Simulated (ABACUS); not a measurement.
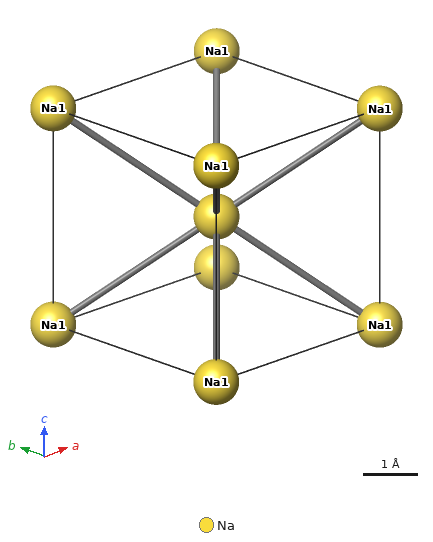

Figure 1. The structure as given in the input (ball-and-stick view of the cell 2 times as large as that of the calculation, set on its symmetry axes, seen at an oblique angle; atoms are numbered from 1 in the order of the input). Near neighbours in the crystal (not all of them lie inside the picture): Na has 8 Na at 3.71 Å.

**Geometry relaxation, with input and output: Na (part 1 of 2)**

- system: Na (1 atom in the cell)
- method: Kohn-Sham DFT of a periodic cell, PBE, unnamed-code NC PBE, no spin polarisation (ABACUS 3.10.1)

The structure derives from an entry of the Crystallography Open Database.

Input file:
```python
"""ABACUS run from a structure file: ASE reads it, the script writes STRU, KPT and INPUT."""
import re
import subprocess
from ase.io import read
from ase.units import Bohr

atoms = read("Na.cif")
atoms = atoms[(-atoms.numbers).argsort(kind="stable")]  # ABACUS lists atoms element by element
pseudo = {'Na': 'Na.upf'}
orbital = {'Na': 'Na_confined-atom_9au_4s3p2d1f.orb'}
magmoms = None
kmesh = [8, 8, 8]
params = {
    'suffix': 'Na',
    'calculation': 'cell-relax',
    'basis_type': 'lcao',
    'pseudo_dir': './',
    'orbital_dir': './',
    'symmetry': 1,
    'dft_functional': 'pbe',
    'ecutwfc': 100,
    'pseudo_rcut': 10,
    'nspin': 1,
    'nbands': 9,
    'ks_solver': 'genelpa',
    'smearing_method': 'fd',
    'smearing_sigma': 0.00367493,
    'scf_thr': 1e-07,
    'scf_nmax': 100,
    'mixing_type': 'broyden',
    'mixing_beta': 0.7,
    'cal_force': 1,
    'cal_stress': 1,
    'out_mul': 1,
    'relax_nmax': 60,
    'force_thr_ev': 0.005,
    'relax_method': 'cg',
    'out_stru': 1,
    'stress_thr': 1,
}

symbols = atoms.get_chemical_symbols()
elements = list(dict.fromkeys(symbols))
lines = ["ATOMIC_SPECIES"] + [f"{e} {atoms.get_masses()[symbols.index(e)]:.4f} {pseudo[e]}" for e in elements]
if orbital:
    lines += ["", "NUMERICAL_ORBITAL"] + [orbital[e] for e in elements]
lines += ["", "LATTICE_CONSTANT", f"{1 / Bohr:.10f}", "", "LATTICE_VECTORS"]
lines += [" ".join(f"{x:.10f}" for x in v) for v in atoms.cell]
lines += ["", "ATOMIC_POSITIONS", "Direct"]
for e in elements:
    lines += ["", e, "0.0", str(symbols.count(e))]
    for i, p in enumerate(atoms.get_scaled_positions(wrap=False)):
        if symbols[i] == e:
            mag = "" if magmoms is None else " mag " + " ".join(str(x) for x in (magmoms[i] if isinstance(magmoms[i], list) else [magmoms[i]]))
            lines.append(" ".join(f"{x:.10f}" for x in p) + " 1 1 1" + mag)
open("STRU", "w").write("\n".join(lines) + "\n")
open("KPT", "w").write("K_POINTS\n0\nGamma\n%d %d %d 0 0 0\n" % tuple(kmesh))
open("INPUT", "w").write("INPUT_PARAMETERS\n" + "".join(f"{k:<20s}{v}\n" for k, v in params.items()))

done = subprocess.run(['mpirun', '-np', '4', 'abacus'])
if done.returncode:
    raise SystemExit(done.returncode)
log = open("OUT.Na/running_cell-relax.log").read()
print("final energy (eV):", re.findall(r"FINAL_ETOT_IS (\S+)", log))
```

File Na.cif:
```
data_Na
_cell_length_a 3.70832078
_cell_length_b 3.70832078
_cell_length_c 3.70832078
_cell_angle_alpha 109.47122063
_cell_angle_beta 109.47122063
_cell_angle_gamma 109.47122063
_space_group_name_H-M_alt 'P1'
_space_group_name_Hall 'P 1'
_space_group_IT_number 1
loop_
_space_group_symop_operation_xyz
'x,y,z'
loop_
_atom_site_label
_atom_site_type_symbol
_atom_site_symmetry_multiplicity
_atom_site_Wyckoff_symbol
_atom_site_fract_x
_atom_site_fract_y
_atom_site_fract_z
_atom_site_occupancy
Na1 Na 1 a 0.0000000000 0.0000000000 0.0000000000 1
```

File INPUT:
```
INPUT_PARAMETERS
suffix              Na
calculation         cell-relax
basis_type          lcao
pseudo_dir          ./
orbital_dir         ./
symmetry            1
dft_functional      pbe
ecutwfc             100
pseudo_rcut         10
nspin               1
nbands              9
ks_solver           genelpa
smearing_method     fd
smearing_sigma      0.00367493
scf_thr             1e-07
scf_nmax            100
mixing_type         broyden
mixing_beta         0.7
cal_force           1
cal_stress          1
out_mul             1
relax_nmax          60
force_thr_ev        0.005
relax_method        cg
out_stru            1
stress_thr          1
```

File STRU:
```
ATOMIC_SPECIES
Na 22.9898 Na.upf

NUMERICAL_ORBITAL
Na_confined-atom_9au_4s3p2d1f.orb

LATTICE_CONSTANT
1.8897261258

LATTICE_VECTORS
3.7083207800 0.0000000000 0.0000000000
-1.2361069264 3.4962383606 0.0000000000
-1.2361069264 -1.7481191797 3.0278312383

ATOMIC_POSITIONS
Direct

Na
0.0
1
0.0000000000 0.0000000000 0.0000000000 1 1 1
```

File KPT:
```
K_POINTS
0
Gamma
8 8 8 0 0 0
```

Launched with:
```bash
OMP_NUM_THREADS=1 python run_abacus.py > log
```

What the program printed:
```
ABACUS v3.10.1

               Atomic-orbital Based Ab-initio Computation at UStc

 ------------------------------------------------------------------------------------

 READING GENERAL INFORMATION
                           global_out_dir = OUT.Na/
                           global_in_card = INPUT
                               pseudo_dir = ./
                              orbital_dir = ./
                                    DSIZE = 4
                                    GSIZE = 1

 READING UNITCELL INFORMATION
                                    ntype = 1
                  lattice constant (Bohr) = 1.88973
              lattice constant (Angstrom) = 1

 READING ATOM TYPE 1
                               atom label = Na
                      L=0, number of zeta = 4
                      L=1, number of zeta = 3
                      L=2, number of zeta = 2
                      L=3, number of zeta = 1
             number of atom for this type = 1

                        TOTAL ATOM NUMBER = 1
DIRECT COORDINATES
    atom                   x                   y                   z     mag                  vx                  vy                  vz
taud_Na1            0.0000000000        0.0000000000        0.0000000000  0.0000        0.0000000000        0.0000000000        0.0000000000

                          Volume (Bohr^3) = 264.915
                             Volume (A^3) = 39.2563

 Lattice vectors: (Cartesian coordinate: in unit of a_0)
             +3.70832                  +0                  +0
             -1.23611            +3.49624                  +0
             -1.23611            -1.74812            +3.02783
 Reciprocal vectors: (Cartesian coordinate: in unit of 2 pi/a_0)
            +0.269664          +0.0953406           +0.165135
                   -0           +0.286022           +0.165135
                   +0                  -0           +0.330269
 The esolver type has been set to : ksdft_lcao

                PAO radial cut off (Bohr) = 10

 Read in pseudopotential file is Na.upf
                     pseudopotential type = NC
          exchange-correlation functional = PBE
                 nonlocal core correction = 0
                        valence electrons = 9
                                     lmax = 1
                           number of zeta = 3
                     number of projectors = 4
                           L of projector = 0
                           L of projector = 0
                           L of projector = 1
                           L of projector = 1
     initial pseudo atomic orbital number = 5

 SETUP THE ELECTRONS NUMBER
            electron number of element Na = 9
      total electron number of element Na = 9
            AUTOSET number of electrons:  = 9
                           occupied bands = 5
                                   NLOCAL = 30
                                   NBANDS = 9
                                   NBANDS = 9
                                   NLOCAL = 30

%%%%%%%%%%%%%%%%%%%%%%%%%%%%%%%%%%%%%%%%%%%%%%%%%%%%%%%%%%%%%%%%%%%%%%%%%%%%%%%%%%%%%%%%%%%%%%%%%%%%%%%%%%
 Warning: the number of valence electrons in pseudopotential > 1 for Na: [Ne] 3s1
 Pseudopotentials with additional electrons can yield (more) accurate outcomes, but may be less efficient.
 If you're confident that your chosen pseudopotential is appropriate, you can safely ignore this warning.
%%%%%%%%%%%%%%%%%%%%%%%%%%%%%%%%%%%%%%%%%%%%%%%%%%%%%%%%%%%%%%%%%%%%%%%%%%%%%%%%%%%%%%%%%%%%%%%%%%%%%%%%%%

 SETUP THE PLANE WAVE BASIS
 energy cutoff for charge/potential (unit:Ry) = 400
            fft grid for charge/potential = [ 45, 45, 45 ]
                        fft grid division = [ 3, 3, 3 ]
        big fft grid for charge/potential = [ 15, 15, 15 ]
                                     nbxx = 900
                                     nrxx = 24300

 SETUP PLANE WAVES FOR CHARGE/POTENTIAL
                    number of plane waves = 35793
                         number of sticks = 1477

 PARALLEL PW FOR CHARGE/POTENTIAL
     PROC   COLUMNS(POT)             PW
        1            369           8948
        2            369           8948
        3            369           8948
        4            370           8949
 --------------- sum -------------------
        4           1477          35793
                            number of |g| = 410
                                  max |g| = 36.1048
                                  min |g| = 0.109078

----------- Double Check Mixing Parameters Begin ------------
mixing_type: broyden
mixing_beta: 0.7
mixing_gg0: 1
mixing_gg0_min: 0.1
mixing_ndim: 8
----------- Double Check Mixing Parameters End ------------

 LATTICE VECTORS: (CARTESIAN COORDINATE: IN UNIT OF A0)
             +3.70832                  +0                  +0
             -1.23611            +3.49624                  +0
             -1.23611            -1.74812            +3.02783
                       right hand lattice = 1
                                   NORM_A = 3.70832
                                   NORM_B = 3.70832
                                   NORM_C = 3.70832
                           ALPHA (DEGREE) = 109.471
                           BETA  (DEGREE) = 109.471
                           GAMMA (DEGREE) = 109.471

 The lattice vectors have been changed (STRU_SIMPLE.cif)

(for optimal symmetric configuration:)
                             BRAVAIS TYPE = 2
                     BRAVAIS LATTICE NAME = 02. Cubic I (body-centered)
                                    ibrav = 2
                                    IBRAV = 2
                                  BRAVAIS = BODY CENTERED CUBIC
                       LATTICE CONSTANT A = 4.282
Original cell was already a primitive cell.
                        ROTATION MATRICES = 48
              PURE POINT GROUP OPERATIONS = 48
                   SPACE GROUP OPERATIONS = 48
                              POINT GROUP = O_h
               POINT GROUP IN SPACE GROUP = O_h

 SETUP K-POINTS
                                    nspin = 1
                   Input type of k points = Monkhorst-Pack(Gamma)
                                   nkstot = 512
                       right hand lattice = 1
(for reciprocal lattice: )
                             BRAVAIS TYPE = 3
                     BRAVAIS LATTICE NAME = 03. Cubic F (face-centered)
                                    ibrav = 3
                       right hand lattice = 1
(for k-lattice: )
                             BRAVAIS TYPE = 3
                     BRAVAIS LATTICE NAME = 03. Cubic F (face-centered)
                                    ibrav = 3
                       right hand lattice = 1
                        ROTATION MATRICES = 48
                               nkstot_ibz = 29
K-POINTS REDUCTION ACCORDING TO SYMMETRY
     IBZ    DIRECT_X    DIRECT_Y    DIRECT_Z  WEIGHT  ibz2bz
       1  0.00000000  0.00000000  0.00000000  0.0020       0
       2 -0.12500000  0.12500000  0.00000000  0.0234       1
       3 -0.25000000  0.25000000  0.00000000  0.0234       2
       4 -0.37500000  0.37500000  0.00000000  0.0234       3
       5  0.50000000  0.50000000  0.00000000  0.0117       4
       6 -0.25000000  0.12500000  0.12500000  0.0469       9
       7 -0.12500000  0.37500000 -0.25000000  0.0938      10
       8  0.50000000  0.37500000  0.12500000  0.0938      11
       9  0.50000000  0.25000000  0.25000000  0.0469      18
      10  0.37500000  0.37500000  0.25000000  0.0469      19
      11 -0.12500000  0.37500000 -0.12500000  0.0156      73
      12  0.50000000  0.25000000  0.12500000  0.0469      74
      13  0.37500000  0.37500000  0.12500000  0.0234      75
      14 -0.12500000  0.12500000  0.12500000  0.0117      79
      15  0.37500000  0.25000000  0.25000000  0.0469      82
      16 -0.25000000  0.12500000  0.25000000  0.0469      86
      17 -0.37500000  0.37500000  0.12500000  0.0469      93
      18 -0.37500000  0.25000000  0.25000000  0.0469      94
      19  0.50000000  0.50000000  0.12500000  0.0234     100
      20  0.50000000  0.37500000  0.25000000  0.0938     101
      21  0.37500000  0.37500000  0.37500000  0.0156     109
      22  0.25000000  0.25000000  0.25000000  0.0039     146
      23  0.25000000  0.25000000 -0.25000000  0.0117     150
      24 -0.37500000  0.37500000  0.25000000  0.0469     157
      25  0.50000000  0.50000000  0.25000000  0.0234     164
      26  0.50000000  0.37500000  0.37500000  0.0469     165
      27 -0.37500000  0.37500000  0.37500000  0.0117     221
      28  0.50000000  0.50000000  0.37500000  0.0234     228
      29  0.50000000  0.50000000  0.50000000  0.0020     292

                               nkstot now = 29
[... K-POINTS DIRECT COORDINATES: 29 rows ...]

           k-point number in this process = 29
       minimum distributed K point number = 29
[... stars of the k points ...]

[... K-POINTS CARTESIAN COORDINATES: 29 rows ...]

[... K-POINTS DIRECT COORDINATES: 29 rows ...]

 SETUP PLANE WAVES FOR WAVE FUNCTIONS
     energy cutoff for wavefunc (unit:Ry) = 100
              fft grid for wave functions = [ 45, 45, 45 ]
                    number of plane waves = 6531
                         number of sticks = 471

 PARALLEL PW FOR WAVE FUNCTIONS
     PROC   COLUMNS(POT)             PW
        1            118           1634
        2            117           1632
        3            118           1633
        4            118           1632
 --------------- sum -------------------
        4            471           6531

 SET NONLOCAL PSEUDOPOTENTIAL PROJECTORS
 max number of nonlocal projetors among all species is 4

 -------------------------------------------
 STEP OF RELAXATION : 1
 -------------------------------------------

 SETUP SEARCHING RADIUS FOR PROGRAM TO SEARCH ADJACENT ATOMS
                  longest orb rcut (Bohr) = 9
   longest nonlocal projector rcut (Bohr) = 1.6
                     search radius (Bohr) = 21.2
              searching radius is (Bohr)) = 21.2
         searching radius unit is (Bohr)) = 1.89
                         PeriodicBoundary = 1
                        Radius(unit:lat0) = 11.2
                                   glayer = [ 5, 5, 5 ]
                             glayer_minus = [ 4, 4, 4 ]

Find the coordinate range of the input atom(unit:lat0).
                                  min_tau = [ -24.7, -21, -12.1 ]
                                  max_tau = [ 24.7, 21, 12.1 ]
                                BoxNumber = [ 9, 9, 9 ]

 SETUP EXTENDED REAL SPACE GRID FOR GRID INTEGRATION
                          real space grid = [ 45, 45, 45 ]
                 big cell numbers in grid = [ 15, 15, 15 ]
             meshcell numbers in big cell = [ 3, 3, 3 ]
                        extended fft grid = [ 24, 24, 24 ]
                dimension of extened grid = [ 64, 64, 64 ]
                            UnitCellTotal = 125
              Atom number in sub-FFT-grid = 1
    Local orbitals number in sub-FFT-grid = 30
                                ParaV.nnr = 20025
                                 init_chg = atomic

 LCAO ALGORITHM --------------- ION=   1  ELEC=   1--------------------------------

 Density error is 0.0125657664631
----------------------------------------------------------
     Energy           Rydberg                 eV
----------------------------------------------------------
 E_KohnSham     -91.4270942241       -1243.9294330308
 E_Harris       -91.6857079005       -1247.4480526101
 E_Fermi        0.1163706909         1.5833044763
----------------------------------------------------------

 LCAO ALGORITHM --------------- ION=   1  ELEC=   2--------------------------------

 Density error is 0.00579027357418
----------------------------------------------------------
     Energy           Rydberg                 eV
```

Hardware: 4 MPI ranks of Intel Xeon 6975P-C (Granite Rapids).
